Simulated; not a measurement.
# The crystal structure of KNiF₃

KNiF₃ (space group Pm3̄m, No. 221), a = 3.977 Å. This is the relaxed structure, by PBEsol.

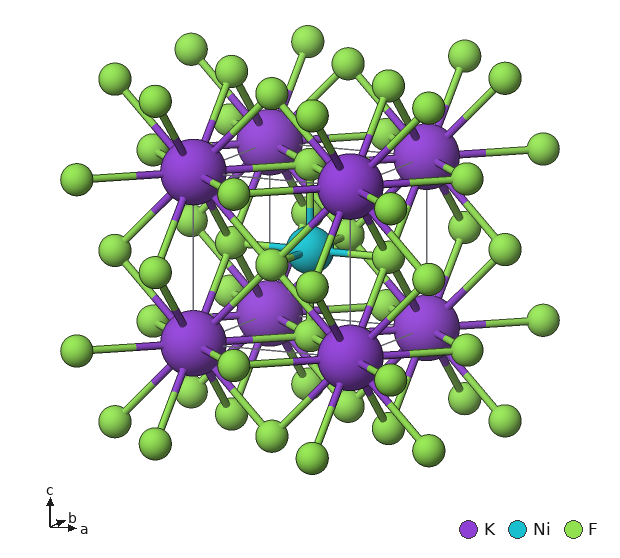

The frame is the conventional cell. Atoms beyond the cell are drawn where they complete the neighbours of those inside.

**How many F atoms surround each K, and how are they arranged?** Twelve F, at the corners of a regular cuboctahedron, 2.81 Å away.

**By how many F atoms is Ni surrounded, and in which shape?** Six F, at the corners of a regular octahedron, 1.99 Å away.

Cost of the run (cell relaxation, PBEsol, spin-polarised, KNiF3, 10 atoms, k-mesh 6×6×6, cutoff 420 eV): 20 s of wall time on 4 threads of Arm Neoverse V2, shared host.
